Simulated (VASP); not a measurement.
# Lattice of MnSb across functionals and dispersion corrections

Aim: relax MnSb at several levels and hold each cell against experiment. The levels: PBE, LDA, r2SCAN and PBE + D3(BJ). LASPH is on for some levels and off for others; the table marks which. The start is a cell from a database of measured crystal structures.

Main program and level: VASP 6.6.1; PBE, spin-polarised from a ferromagnetic start; plane waves and PAW (Mn_pv, Sb), in the first sound run; inputs show where later runs differ.

**1. Set-up**

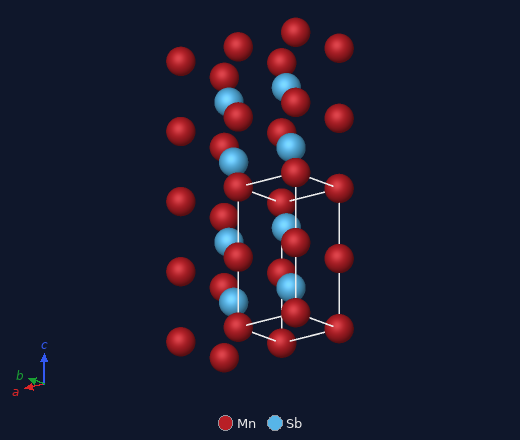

The starting structure, seen from a free direction (manganese red, antimony blue). 2×1×2 cells are drawn. Some periodic images of atoms are drawn too.

As a file:

```
Mn Sb
1.0
     4.12000    0.00000    0.00000
    -2.06000    3.56802    0.00000
     0.00000    0.00000    5.79500
Mn Sb
2 2
Direct
  0.00000 0.00000 0.00000
  0.00000 0.00000 0.50000
  0.33333 0.66667 0.25000
  0.66667 0.33333 0.75000
```

**2. Relaxation with PBE**

Properties are meant for the cell that this level of theory prefers, so cell and atoms are relaxed first (ISIF = 3) until forces and stress are small; EDIFFG sets the threshold. PBE, the usual starting point, adds the gradient of the density.

INCAR

```
SYSTEM = MnSb
PREC = Accurate
ENCUT = 520
EDIFF = 1E-06
NELM = 100
ISMEAR = -1
SIGMA = 0.05
LREAL = .FALSE.
ALGO = Normal
GGA = PE
NBANDS = 26
ISPIN = 2
MAGMOM = 4 4 0 0
LMAXMIX = 4
LORBIT = 11
LWAVE = .FALSE.
LCHARG = .FALSE.
KPAR = 2
IBRION = 2
NSW = 60
ISIF = 3
EDIFFG = -0.01
```

POSCAR

```
MnSb
1.0
    4.1200000000      0.0000000000      0.0000000000
   -2.0600000000      3.5680246636      0.0000000000
    0.0000000000      0.0000000000      5.7950000000
Mn Sb
2 2
Direct
    0.0000000000      0.0000000000      0.0000000000
    0.0000000000      0.0000000000      0.5000000000
    0.3333333333      0.6666666667      0.2500000000
    0.6666666667      0.3333333333      0.7500000000
```

KPOINTS

```
Automatic mesh
0
Gamma
6 6 4
0 0 0
```

PAW data sets: Mn_pv and Sb (PBE family, release 64).

Started as:

```console
$ mpirun -np 2 vasp_std
```

What it wrote:

```text
[banner, memory and clock lines left out]
running    2 mpi-ranks, on    1 nodes
 distrk:  each k-point on    1 cores,    2 groups
 distr:  one band on    1 cores,    1 groups

 POSCAR found type information on POSCAR MnSb
 POSCAR found :  2 types and       4 ions
 LDA part: xc-table for (Slater+PW92), standard interpolation
 POSCAR, INCAR and KPOINTS ok, starting setup
 FFT: planning ... GRIDC
 FFT: planning ... GRID_SOFT
 FFT: planning ... GRID
 WAVECAR not read
 entering main loop
       N       E                     dE             d eps       ncg     rms          rms(c)
DAV:   1     0.312918985078E+03    0.31292E+03   -0.19294E+04  2496   0.140E+03
DAV:   2    -0.106066671430E+02   -0.32353E+03   -0.31259E+03  2252   0.380E+02
DAV:   3    -0.277096300781E+02   -0.17103E+02   -0.16593E+02  2594   0.946E+01
DAV:   4    -0.281003170945E+02   -0.39069E+00   -0.38918E+00  2436   0.137E+01
DAV:   5    -0.281079166085E+02   -0.75995E-02   -0.75986E-02  2530   0.228E+00    0.149E+01
DAV:   6    -0.291019661040E+02   -0.99405E+00   -0.29243E+01  2332   0.532E+01    0.196E+01
DAV:   7    -0.262485030729E+02    0.28535E+01   -0.12248E+01  2298   0.379E+01    0.603E+00
DAV:   8    -0.263456696137E+02   -0.97167E-01   -0.69543E-01  2296   0.489E+00    0.274E+00
DAV:   9    -0.263354340762E+02    0.10236E-01   -0.16482E-01  2336   0.332E+00    0.127E+00
DAV:  10    -0.263376001664E+02   -0.21661E-02   -0.14173E-02  2342   0.807E-01    0.697E-01
DAV:  11    -0.263385572064E+02   -0.95704E-03   -0.19647E-03  2450   0.368E-01    0.322E-01
DAV:  12    -0.263388395589E+02   -0.28235E-03   -0.92196E-04  2438   0.255E-01    0.115E-01
DAV:  13    -0.263388464955E+02   -0.69366E-05   -0.16552E-04  2382   0.959E-02    0.640E-02
DAV:  14    -0.263388572603E+02   -0.10765E-04   -0.41538E-05  2298   0.498E-02    0.219E-02
DAV:  15    -0.263388574598E+02   -0.19952E-06   -0.22532E-06  1902   0.131E-02
   1 F= -.26338857E+02 E0= -.26331160E+02  d E =-.263389E+02  mag=     6.6714
 curvature:   0.00 expect dE= 0.000E+00 dE for cont linesearch  0.000E+00
 trial: gam= 0.00000 g(F)=  0.908E-49 g(S)=  0.640E-01 ort = 0.000E+00 (trialstep = 0.100E+01)
 search vector abs. value=  0.640E-01
 bond charge predicted
       N       E                     dE             d eps       ncg     rms          rms(c)
DAV:   1    -0.280507627876E+02   -0.17119E+01   -0.20328E+01  2282   0.513E+01    0.127E+01
DAV:   2    -0.281843174020E+02   -0.13355E+00   -0.17503E+01  2272   0.454E+01    0.148E+01
DAV:   3    -0.263722841979E+02    0.18120E+01   -0.62618E+00  2260   0.284E+01    0.357E+00
DAV:   4    -0.263846350605E+02   -0.12351E-01   -0.38841E-01  2230   0.336E+00    0.176E+00
DAV:   5    -0.263710440684E+02    0.13591E-01   -0.72151E-02  2360   0.240E+00    0.732E-01
DAV:   6    -0.263709388124E+02    0.10526E-03   -0.56655E-03  2352   0.593E-01    0.373E-01
DAV:   7    -0.263702223784E+02    0.71643E-03   -0.18067E-03  2396   0.379E-01    0.160E-01
DAV:   8    -0.263702246547E+02   -0.22762E-05   -0.22375E-04  2370   0.129E-01    0.607E-02
DAV:   9    -0.263702252503E+02   -0.59564E-06   -0.34122E-05  2264   0.555E-02    0.191E-02
DAV:  10    -0.263702250830E+02    0.16733E-06   -0.36667E-06  2042   0.151E-02
   2 F= -.26370225E+02 E0= -.26361379E+02  d E =-.313676E-01  mag=     6.4517
[...]
3 F= -.26370324E+02 E0= -.26361640E+02  d E =-.314660E-01  mag=     6.4632
[...]
4 F= -.26372475E+02 E0= -.26364124E+02  d E =-.215107E-02  mag=     6.4726
[...]
5 F= -.26373219E+02 E0= -.26365158E+02  d E =-.289511E-02  mag=     6.4803
[...]
6 F= -.26373221E+02 E0= -.26365149E+02  d E =-.289710E-02  mag=     6.4801
 curvature:  -1.02 expect dE=-0.818E-04 dE for cont linesearch -0.797E-07
 trial: gam=-0.00016 g(F)=  0.220E-49 g(S)=  0.799E-04 ort =-0.153E-04 (trialstep = 0.119E+01)
 search vector abs. value=  0.800E-04
 bond charge predicted
       N       E                     dE             d eps       ncg     rms          rms(c)
DAV:   1    -0.263765151439E+02   -0.32947E-02   -0.37861E-02  2264   0.229E+00    0.558E-01
DAV:   2    -0.263767622913E+02   -0.24715E-03   -0.34690E-02  2316   0.215E+00    0.677E-01
DAV:   3    -0.263733082080E+02    0.34541E-02   -0.83131E-03  2304   0.109E+00    0.767E-02
DAV:   4    -0.263732741555E+02    0.34053E-04   -0.47390E-04  2298   0.114E-01    0.567E-02
DAV:   5    -0.263732409692E+02    0.33186E-04   -0.14454E-04  2370   0.108E-01    0.159E-02
DAV:   6    -0.263732409310E+02    0.38270E-07   -0.36141E-06  2116   0.154E-02
   7 F= -.26373241E+02 E0= -.26365284E+02  d E =-.203243E-04  mag=     6.4880
 trial-energy change:   -0.000020  1 .order   -0.000013   -0.000095    0.000069
 step:   0.7633(harm=  0.6935)  dis= 0.00000  next Energy=   -26.373253 (dE=-0.323E-04)
 reached required accuracy - stopping structural energy minimisation
```

It took 78 s on 2 MPI ranks of Intel Xeon 6975P-C (Granite Rapids), shared host; peak memory 0.57 GiB.

The logs omit lines about the potential files and the build; timing stands in the text.

From OUTCAR (step 2):

```text
ion  position               nearest neighbor table
   1  0.000  0.000  0.000-   3 2.79   4 2.79   4 2.79   3 2.79   4 2.79   3 2.79   2 2.90   2 2.90

  LATTYP: Found a hexagonal cell.
 ALAT       =     4.1200000000
 C/A-ratio  =     1.4065533981

 Subroutine GETGRP returns: Found 24 space group operations
 (whereof 12 operations were pure point group operations)

The static configuration has the point symmetry D_3d.
 The point group associated with its full space group is D_6h.

 Found     21 irreducible k-points:

   k-points           NKPTS =     21   k-points in BZ     NKDIM =     21   number of bands    NBANDS=     26

   dimension x,y,z NGX =    32 NGY =   32 NGZ =   48
   dimension x,y,z NGXF=    64 NGYF=   64 NGZF=   96

   ENCUT  =  520.0 eV  38.22 Ry    6.18 a.u.   7.66  7.66 10.77*2*pi/ulx,y,z

   NELECT =      36.0000    total number of electrons

 k-points in reciprocal lattice and weights: Automatic mesh
   0.00000000  0.00000000  0.00000000       0.007
   0.16666667  0.00000000  0.00000000       0.042
   0.33333333  0.00000000  0.00000000       0.042
   0.50000000  0.00000000  0.00000000       0.021
   0.16666667  0.16666667  0.00000000       0.042
   0.33333333  0.16666667  0.00000000       0.083
   0.33333333  0.33333333  0.00000000       0.014
   0.00000000  0.00000000  0.25000000       0.014
   0.16666667  0.00000000  0.25000000       0.083
[...]
0.33333333  0.16666667  0.50000000       0.083
   0.33333333  0.33333333  0.50000000       0.014

 average (electrostatic) potential at core
       1 -66.5618       2 -66.5618       3 -84.4171       4 -84.4171

 E-fermi :   8.2814

 spin component 1
 k-point     1 :       0.0000    0.0000    0.0000
  band No.  band energies     occupation
    ...
     15       5.6644      1.00000
     16       5.6644      1.00000
     17       6.5160      1.00000
     18       6.5160      1.00000
     19       8.0040      0.99613
     20       8.7627      0.00007
     21       8.7627      0.00007
     22      10.6804      0.00000
     23      10.6804      0.00000
     24      11.1326      0.00000
    ...

 k-point     2 :       0.1667    0.0000    0.0000
  band No.  band energies     occupation
    ...
     17       6.4710      1.00000
     18       6.5145      1.00000
     19       7.1358      1.00000
     20       7.8995      0.99952
     21       7.9679      0.99811
     22       9.4722      0.00000
     23      10.9124      0.00000
     24      11.1230      0.00000
     25      12.5408      0.00000
     26      13.7381      0.00000

 k-point     3 :       0.3333    0.0000    0.0000
  band No.  band energies     occupation
    ...
     18       6.4063      1.00000
     19       6.5116      1.00000
     20       6.7721      1.00000
     21       7.3806      1.00000
     22       8.1933      0.85346
     23       9.7516      0.00000
     24      11.5113      0.00000
     25      12.0203      0.00000
     26      13.3471      0.00000

 k-point     4 :       0.5000    0.0000    0.0000
  band No.  band energies     occupation
    ...
     18       5.9647      1.00000
     19       6.3664      1.00000
     20       6.4791      1.00000
     21       6.5102      1.00000
     22       7.5873      1.00000
     23       9.2034      0.00000
     24      11.6255      0.00000
     25      11.8598      0.00000
     26      12.8610      0.00000

 k-point     5 :       0.1667    0.1667    0.0000
  band No.  band energies     occupation
    ...
     17       6.1326      1.00000
     18       6.4268      1.00000
     19       6.5061      1.00000
     20       6.8896      1.00000
     21       7.6674      1.00000
     22       9.7069      0.00000
     23       9.8105      0.00000
     24      10.1515      0.00000
     25      12.2922      0.00000
     26      13.5005      0.00000

 k-point     6 :       0.3333    0.1667    0.0000
  band No.  band energies     occupation
    ...
     17       6.1477      1.00000
     18       6.1971      1.00000
     19       6.3977      1.00000
     20       6.4925      1.00000
     21       7.0029      1.00000
     22       8.3327      0.26404
     23       8.9718      0.00000
     24       9.8529      0.00000
     25      11.4246      0.00000
     26      13.0279      0.00000

  Total       -0.0318350     -0.0318350     -0.0375893      0.0000000     -0.0000000      0.0000000
  in kB       -0.6230603     -0.6230603     -0.7356821      0.0000000     -0.0000000      0.0000000
  external PRESSURE =      -0.6606009 kB  Pullay stress =       0.0000000 kB

  energy-cutoff  :      520.00
  volume of cell :       81.86
      direct lattice vectors                 reciprocal lattice vectors
     4.099107256 -0.000000000  0.000000000     0.243955559  0.140847807 -0.000000000
    -2.049553628  3.549931016  0.000000000     0.000000000  0.281695615 -0.000000000
     0.000000000  0.000000000  5.625692062    -0.000000000 -0.000000000  0.177755908

 POSITION                                       TOTAL-FORCE (eV/Angst)
 -----------------------------------------------------------------------------------
     -2.04955      3.54993      5.62569        -0.000000      0.000000      0.000000
     -2.04955      3.54993      2.81285        -0.000000      0.000000      0.000000
     -0.00000      2.36662      1.40642        -0.000000      0.000000     -0.000000
      2.04955      1.18331      4.21927         0.000000     -0.000000     -0.000000
 -----------------------------------------------------------------------------------
    total drift:                               -0.000000      0.000000      0.000000

  FREE ENERGIE OF THE ION-ELECTRON SYSTEM (eV)
  ---------------------------------------------------
  free  energy   TOTEN  =       -26.3732409310 eV

  energy  without entropy=      -26.3573279578  energy(sigma->0) =      -26.36528444

 reached required accuracy - stopping structural energy minimisation

 total charge
# of ion       s       p       d       tot
------------------------------------------
    1        0.284   6.228   5.065  11.577
    2        0.284   6.228   5.065  11.577
    3        1.137   1.283   0.047   2.468
    4        1.137   1.283   0.047   2.468
--------------------------------------------------
tot          2.842  15.022  10.225  28.089

 magnetization (x)
# of ion       s       p       d       tot
------------------------------------------
    1        0.036   0.027   3.217   3.280
    2        0.036   0.027   3.217   3.280
    3        0.009  -0.136   0.007  -0.121
    4        0.009  -0.136   0.007  -0.121
--------------------------------------------------
tot          0.089  -0.218   6.447   6.319

[... 6 further parts left out ...]
```

CONTCAR:

```
MnSb
   1.00000000000000
     4.0991072557475841   -0.0000000000000000    0.0000000000000000
    -2.0495536278737920    3.5499310163225095    0.0000000000000000
     0.0000000000000000    0.0000000000000000    5.6256920624304190
  Mn              Sb
     2     2
Direct
     0.0000000000000000    1.0000000000000000    1.0000000000000000
     0.0000000000000000    1.0000000000000000    0.5000000000000000
     0.3333333332999970    0.6666666667000030    0.2500000000000000
     0.6666666667000030    0.3333333332999970    0.7500000000000000
```

The magnetic state follows from one typed start and may not be the lowest. The k-mesh is coarse for a metal. LASPH is off, so gradient terms of the non-spherical density inside the spheres are left out; for open d or f shells this can shift gaps and moments. The run keeps the 24 symmetry operations of its start, so it cannot find a distortion of lower symmetry.

Step by step:

```csv
step,energy less that of the first step (eV),largest force (eV/Å),pressure (GPa),volume (Å³)
1,0.0000,0.0000,-2.38,85.19
2,-0.0314,0.0000,0.32,81.34
3,-0.0315,0.0000,0.17,81.53
4,-0.0336,0.0000,0.15,81.61
5,-0.0344,0.0000,0.10,81.70
6,-0.0344,0.0000,0.09,81.70
7,-0.0344,0.0000,-0.07,81.86
```

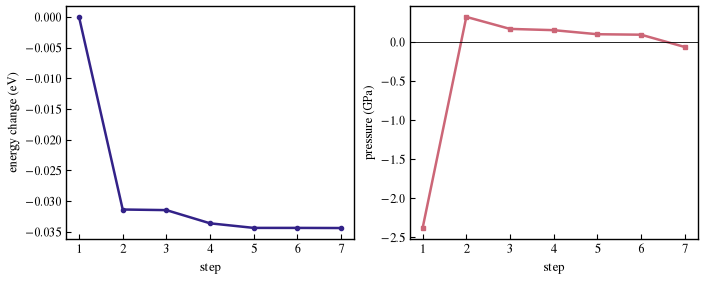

Energy and pressure along the relaxation.

```csv
"conventional cell, symmetrised",before,after,change
a (Å),4.120,4.099,-0.5 %
b (Å),4.120,4.099,-0.5 %
c (Å),5.795,5.626,-2.9 %
volume (Å³/atom),21.30,20.47,-3.9 %
```

Final coordinates:

```cif
data_structure
_symmetry_space_group_name_H-M 'P 1'
_symmetry_Int_Tables_number 1
_cell_length_a 4.0991
_cell_length_b 4.0991
_cell_length_c 5.6257
_cell_angle_alpha 90.000
_cell_angle_beta 90.000
_cell_angle_gamma 120.000
_cell_volume 81.86
loop_
_atom_site_label
_atom_site_type_symbol
_atom_site_fract_x
_atom_site_fract_y
_atom_site_fract_z
_atom_site_occupancy
Mn1 Mn 0.00000 0.00000 0.00000 1
Mn2 Mn 0.00000 0.00000 0.50000 1
Sb3 Sb 0.33333 0.66667 0.25000 1
Sb4 Sb 0.66667 0.33333 0.75000 1
```

This step gave:

| Property | Result |
| --- | --- |
| electrons | 36 |
| bands | 26 |
| irreducible k-points | 21 |
| symmetry operations | 24 |
| free energy (TOTEN) | -26.37 eV |
| energy at zero smearing | -26.37 eV |
| Fermi energy | 8.281 eV |
| pressure | -0.06606 GPa |
| moment of the cell, from the last line of the log | 6.488 μB |
| metallic | yes |
| SCF cycles over all ionic steps | 58 |

Spin moment in the PAW sphere by atom:

```
atom  spin moment in the PAW sphere (μB)
 Mn1                                3.28
 Mn2                                3.28
 Sb3                               -0.12
 Sb4                               -0.12
```

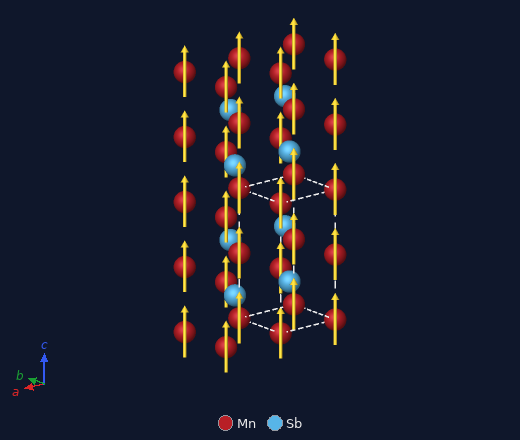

Spin moment in the PAW sphere as arrows, the longest 3.28 μB. Up and down stand for the sign. Arrows give size and sign along the axis of quantisation, drawn up and down the page. 2×1×2 cells are drawn. Some periodic images of atoms are drawn too.

It ends with forces that vanish by symmetry and a pressure of -0.07 GPa. The volume lies -3.9 % from that of the database's start, which holds the thermal and zero-point expansion of its experiment. The conventional cell has a = 4.099 and c = 5.626 Å. Against its usual tendency, PBE gives a cell smaller than the listed one. The largest moment is 3.28 μB.

(Continued in part 2 of 3.)

[Lines on the potential files, build, host, timing and source positions are cut from VASP's logs without a mark.]

[Logs are printed without paths, hosts, clocks, repeated set-up lines and the standing remarks that a program may print on its own settings, such as how far it seeks lower states.]

[Hosts, paths, dates, database ids (printed as entryN), source tags and the programs' standing remarks are cut or masked in the printed files.]

[A measured line is paired with the nearest computed mode of its activity, which favours agreement.]

[In band tables of VASP the shares of atoms and orbitals are scaled to a sum of 1 inside the atoms' spheres.]
